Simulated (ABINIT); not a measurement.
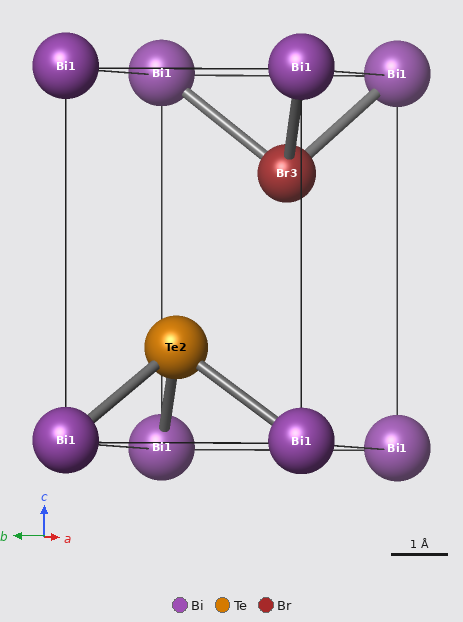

The structure (ball-and-stick view of the cell of the calculation, seen at an oblique angle; atoms are numbered from 1 in the order of the input). Near neighbours in the crystal (not all of them lie inside the picture): Bi has 3 Br at 3.11 Å and 3 Te at 3.03 Å; Te has 3 Bi at 3.03 Å; Br has 3 Bi at 3.11 Å.

Effective mass calculation of BiTeBr (part 1 of 3)

- system: BiTeBr (P3m1, 3 atoms in the cell)
- method: Kohn-Sham DFT of a periodic cell, PBE, spin-orbit coupling, JTH PAW PBE v2.0, no spin polarisation (ABINIT 10.8.3)

The structure derives from a Materials Project entry.

Log
```
.Version 10.8.3 of ABINIT
 DATASET    1 : space group P3 (#143); Bravais hP (primitive hexag.)
================================================================================
 Values of the parameters that define the memory need for DATASET  1.
     intxc =       0    ionmov =       0      iscf =      17    lmnmax =      18
     lnmax =       6     mgfft =      54  mpssoang =       3    mqgrid =    3570
     natom =       3  nloc_mem =       2    nspden =       1   nspinor =       2
    nsppol =       1      nsym =       3    n1xccc =       1    ntypat =       3
    occopt =       1   xclevel =       2
       mpw =        2940          nfft =       55296          nkpt =          27
 PAW method is used; the additional fine FFT grid is defined by:
   mgfftf=        72    nfftf =    165888
================================================================================
================================================================================

 DATASET    2 : space group P3 (#143); Bravais hP (primitive hexag.)
================================================================================
 Values of the parameters that define the memory need for DATASET  2.
     intxc =       0    ionmov =       0      iscf =      -2    lmnmax =      18
     lnmax =       6     mgfft =      54  mpssoang =       3    mqgrid =    3570
     natom =       3  nloc_mem =       2    nspden =       1   nspinor =       2
    nsppol =       1      nsym =       3    n1xccc =       1    ntypat =       3
    occopt =       1   xclevel =       2
       mpw =        2887          nfft =       55296          nkpt =           1
 PAW method is used; the additional fine FFT grid is defined by:
   mgfftf=        72    nfftf =    165888
================================================================================
================================================================================

 DATASET    3 : space group P3 (#143); Bravais hP (primitive hexag.)
================================================================================
 Values of the parameters that define the memory need for DATASET  3 (RF).
     intxc =       0      iscf =      -3    lmnmax =      18     lnmax =       6
     mgfft =      54  mpssoang =       3    mqgrid =    3001     natom =       3
  nloc_mem =       2    nspden =       1   nspinor =       2    nsppol =       1
      nsym =       3    n1xccc =       1    ntypat =       3    occopt =       1
   xclevel =       2
      nfft =       55296          nkpt =           1
================================================================================
================================================================================

--------------------------------------------------------------------------------
------------- Echo of variables that govern the present computation ------------
--------------------------------------------------------------------------------
 -outvars: echo values of preprocessed input variables --------
            acell      8.1440112344E+00  8.1440112344E+00  1.2864826904E+01 Bohr
              amu      2.08980370E+02  1.27600000E+02  7.99040000E+01
           diemac      6.00000000E+00
             ecut      1.90000000E+01 Hartree
           getden1          0
           getden2          1
           getden3          1
           getwfk1          0
           getwfk2          0
           getwfk3          2
             iscf1         17
             iscf2         -2
             iscf3         -3
              ixc          11
           jdtset        1    2    3
           kptopt1          4
           kptopt2          0
           kptopt3          0
         kptrlatt        5    0    0      0    5    0      0    0    3
          kptrlen1     3.85944807E+01
          kptrlen2     3.00000000E+01
          kptrlen3     3.00000000E+01
            natom           3
            nband1         28
            nband2         34
            nband3         34
           nbdbuf1          0
           nbdbuf2          2
           nbdbuf3          2
           ndtset           3
            ngfft          32      32      54
          ngfftdg          48      48      72
             nkpt1         27
             nkpt2          1
             nkpt3          1
             nqpt1          0
             nqpt2          0
             nqpt3          1
          nspinor           2
            nstep1         80
            nstep2        200
            nstep3        200
             nsym           3
           ntypat           3
        optdriver1          0
        optdriver2          0
        optdriver3          1
        pawcpxocc           2
        pawecutdg      3.80000000E+01 Hartree
        pawspnorb           1
         pawxcdev           0
           prtden1          1
           prtden2          1
           prtden3          0
        prtebands           0
           prteig           0
            prtwf1          0
            prtwf2          1
            prtwf3          0
           rfelfd1          0
           rfelfd2          0
           rfelfd3          2
            rprim      1.0000000000E+00  0.0000000000E+00  0.0000000000E+00
                      -5.0000000000E-01  8.6602540380E-01  0.0000000000E+00
                       0.0000000000E+00  0.0000000000E+00  1.0000000000E+00
           shiftk1     0.00000000E+00  0.00000000E+00  0.00000000E+00
           shiftk2     5.00000000E-01  5.00000000E-01  5.00000000E-01
           shiftk3     5.00000000E-01  5.00000000E-01  5.00000000E-01
          spgroup         143
           tolvrs1     1.00000000E-11
           tolvrs2     0.00000000E+00
           tolvrs3     0.00000000E+00
           tolwfr1     0.00000000E+00
           tolwfr2     1.00000000E-20
           tolwfr3     1.00000000E-20
            typat      1  2  3
           useylm           1
           xangst      0.0000000000E+00  0.0000000000E+00  4.1853849340E-02
                      -7.9744084441E-17  2.4881632392E+00  1.7763658126E+00
                       2.1548125738E+00  1.2440816196E+00  4.9895535535E+00
            xcart      0.0000000000E+00  0.0000000000E+00  7.9092312567E-02
                      -1.5069447975E-16  4.7019470785E+00  3.3568448852E+00
                       4.0720056172E+00  2.3509735393E+00  9.4288897067E+00
             xred      0.0000000000E+00  0.0000000000E+00  6.1479500000E-03
                       3.3333333333E-01  6.6666666667E-01  2.6093199000E-01
                       6.6666666667E-01  3.3333333333E-01  7.3292006000E-01
            znucl       83.00000   52.00000   35.00000

================================================================================

 chkinp: Checking input parameters for consistency, jdtset=   1.

 chkinp: Checking input parameters for consistency, jdtset=   2.

 chkinp: Checking input parameters for consistency, jdtset=   3.

================================================================================
== DATASET  1 ==================================================================

--- !DatasetInfo
iteration_state: {dtset: 1, }
dimensions: {natom: 3, nkpt: 27, mband: 28, nsppol: 1, nspinor: 2, nspden: 1, mpw: 2940, }
cutoff_energies: {ecut:  19.0, pawecutdg:  38.0, }
electrons: {nelect:   2.80000000E+01, charge:   0.00000000E+00, occopt:   1.00000000E+00, tsmear:   1.00000000E-02, }
meta: {optdriver: 0, ionmov: 0, optcell: 0, iscf: 17, paral_kgb: 0, }
...

 Exchange-correlation functional for the present dataset will be:
  GGA: Perdew-Burke-Ernzerhof functional - ixc=11
  J.P.Perdew, K.Burke, M.Ernzerhof, PRL 77, 3865 (1996)

 Real(R)+Recip(G) space primitive vectors, cartesian coordinates (Bohr,Bohr^-1):
 R(1)=  8.1440112  0.0000000  0.0000000  G(1)=  0.1227896  0.0708926  0.0000000
 R(2)= -4.0720056  7.0529206  0.0000000  G(2)=  0.0000000  0.1417852  0.0000000
 R(3)=  0.0000000  0.0000000 12.8648269  G(3)=  0.0000000  0.0000000  0.0777313
 Unit cell volume ucvol=  7.3894363E+02 bohr^3
 Angles (23,13,12)=  9.00000000E+01  9.00000000E+01  1.20000000E+02 degrees

 Coarse grid specifications (used for wave-functions):

 getcut: wavevector=  0.0000  0.0000  0.0000  ngfft=  32  32  54
         ecut(hartree)=     19.000   => boxcut(ratio)=   2.00249

 Fine grid specifications (used for densities):

 getcut: wavevector=  0.0000  0.0000  0.0000  ngfft=  48  48  72
         ecut(hartree)=     38.000   => boxcut(ratio)=   2.01684

--- Pseudopotential description ------------------------------------------------
- pspini: atom type   1  psp file is ./Bi.GGA_PBE-JTH.xml
 Pseudopotential format is: paw10
 basis_size (lnmax)=  6 (lmn_size= 18), orbitals=   0   0   1   1   2   2
 Spheres core radius: rc_sph= 2.41230754
 Shapefunction is BESSEL type: shapef(r,l)=aa(1,l)*jl(q(1,l)*r)+aa(2,l)*jl(q(2,l)*r)
 Radius for shape functions =  2.20555141
 Compensation charge density is not taken into account in XC energy/potential

- pspini: atom type   2  psp file is ./Te.GGA_PBE-JTH.xml
 Pseudopotential format is: paw10
 basis_size (lnmax)=  4 (lmn_size=  8), orbitals=   0   0   1   1
 Spheres core radius: rc_sph= 2.31107438
 Shapefunction is SIN type: shapef(r)=[sin(pi*r/rshp)/(pi*r/rshp)]**2
 Radius for shape functions =  2.10488624
 Compensation charge density is not taken into account in XC energy/potential

- pspini: atom type   3  psp file is ./Br.GGA_PBE-JTH.xml
 Pseudopotential format is: paw10
 basis_size (lnmax)=  4 (lmn_size=  8), orbitals=   0   0   1   1
 Spheres core radius: rc_sph= 2.20918964
 Shapefunction is BESSEL type: shapef(r,l)=aa(1,l)*jl(q(1,l)*r)+aa(2,l)*jl(q(2,l)*r)
 Radius for shape functions =  2.00422552
 Compensation charge density is not taken into account in XC energy/potential

   4.70681867E+03                                ecore*ucvol(ha*bohr**3)
--------------------------------------------------------------------------------

================================================================================

--- !BeginCycle
iteration_state: {dtset: 1, }
solver: {iscf: 17, nstep: 80, nline: 4, wfoptalg: 10, }
tolerances: {tolvrs: 1.00E-11, }
...

     iter   Etot(hartree)      deltaE(h)  residm     nres2
 ETOT  1  -92.339738790593    -9.234E+01 1.208E+00 4.383E+00
 ETOT  2  -94.210910407249    -1.871E+00 2.070E-01 7.954E+00
 ETOT  3  -94.183939710269     2.697E-02 3.004E-02 3.240E+00
 ETOT  4  -94.168265332505     1.567E-02 1.507E-02 9.498E-01
 ETOT  5  -94.165723088083     2.542E-03 7.410E-03 4.177E-01
 ETOT  6  -94.163322615421     2.400E-03 5.425E-03 9.379E-02
 ETOT  7  -94.163298596642     2.402E-05 2.031E-03 1.231E-02
 ETOT  8  -94.163354171976    -5.558E-05 1.174E-03 5.752E-03
 ETOT  9  -94.163386512455    -3.234E-05 3.304E-04 6.621E-03
 ETOT 10  -94.163394046208    -7.534E-06 1.891E-04 3.998E-03
 ETOT 11  -94.163378338079     1.571E-05 6.698E-05 2.758E-03
 ETOT 12  -94.163364831318     1.351E-05 4.257E-05 4.868E-04
 ETOT 13  -94.163365384898    -5.536E-07 1.310E-05 1.668E-04
 ETOT 14  -94.163364478701     9.062E-07 9.195E-06 8.011E-06
 ETOT 15  -94.163364843452    -3.648E-07 2.621E-06 9.150E-07
 ETOT 16  -94.163364902288    -5.884E-08 1.861E-06 4.027E-07
 ETOT 17  -94.163364932294    -3.001E-08 5.156E-07 5.364E-07
 ETOT 18  -94.163364938062    -5.768E-09 3.881E-07 3.937E-08
 ETOT 19  -94.163364942917    -4.855E-09 1.028E-07 1.772E-09
 ETOT 20  -94.163364944971    -2.054E-09 7.896E-08 8.184E-09
 ETOT 21  -94.163364945792    -8.204E-10 2.062E-08 1.824E-10
 ETOT 22  -94.163364946195    -4.039E-10 1.622E-08 3.275E-10
 ETOT 23  -94.163364946371    -1.758E-10 4.103E-09 5.723E-11
 ETOT 24  -94.163364946455    -8.357E-11 3.252E-09 1.115E-10
 ETOT 25  -94.163364946491    -3.637E-11 8.199E-10 7.125E-11
 ETOT 26  -94.163364946507    -1.580E-11 6.579E-10 7.085E-12

 At SCF step   26       nres2   =  7.09E-12 < tolvrs=  1.00E-11 =>converged.

 Cartesian components of stress tensor (hartree/bohr^3)
  sigma(1 1)= -3.37551232E-05  sigma(3 2)=  0.00000000E+00
  sigma(2 2)= -3.37551235E-05  sigma(3 1)=  0.00000000E+00
  sigma(3 3)= -3.02612383E-05  sigma(2 1)=  0.00000000E+00

--- !ResultsGS
iteration_state: {dtset: 1, }
comment   : Summary of ground state results
lattice_vectors:
- [  8.1440112,   0.0000000,   0.0000000, ]
- [ -4.0720056,   7.0529206,   0.0000000, ]
- [  0.0000000,   0.0000000,  12.8648269, ]
lattice_lengths: [   8.14401,    8.14401,   12.86483, ]
lattice_angles: [ 90.000,  90.000, 120.000, ] # degrees, (23, 13, 12)
lattice_volume:   7.3894363E+02
convergence: {deltae: -1.580E-11, res2:  7.085E-12, residm:  6.579E-10, diffor: null, }
etotal    :  -9.41633649E+01
entropy   :   0.00000000E+00
fermie    :  -5.60499598E-02
cartesian_stress_tensor: # hartree/bohr^3
- [ -3.37551232E-05,   0.00000000E+00,   0.00000000E+00, ]
- [  0.00000000E+00,  -3.37551235E-05,   0.00000000E+00, ]
- [  0.00000000E+00,   0.00000000E+00,  -3.02612383E-05, ]
pressure_GPa:   9.5885E-01
xred      :
- [  0.0000E+00,   0.0000E+00,   6.1480E-03, Bi]
- [  3.3333E-01,   6.6667E-01,   2.6093E-01, Te]
- [  6.6667E-01,   3.3333E-01,   7.3292E-01, Br]
cartesian_forces: # hartree/bohr
- [ -0.00000000E+00,  -0.00000000E+00,  -4.03107211E-04, ]
- [ -0.00000000E+00,  -0.00000000E+00,   3.54301326E-03, ]
- [ -0.00000000E+00,  -0.00000000E+00,  -3.13990604E-03, ]
force_length_stats: {min:   4.03107211E-04, max:   3.54301326E-03, mean:   2.36200884E-03, }
...

 Integrated electronic density in atomic spheres:
 ------------------------------------------------
 Atom  Sphere_radius  Integrated_density
    1        2.41231         12.09511390
    2        2.31107          3.10661097
    3        2.20919          4.90436785
```

Cost: the ABINIT run behind this (3 atoms in its input) needed 6.4 min on one thread of Arm Neoverse V1. Launch command: `abinit run.abi > log 2>&1`. The host was shared with other jobs.
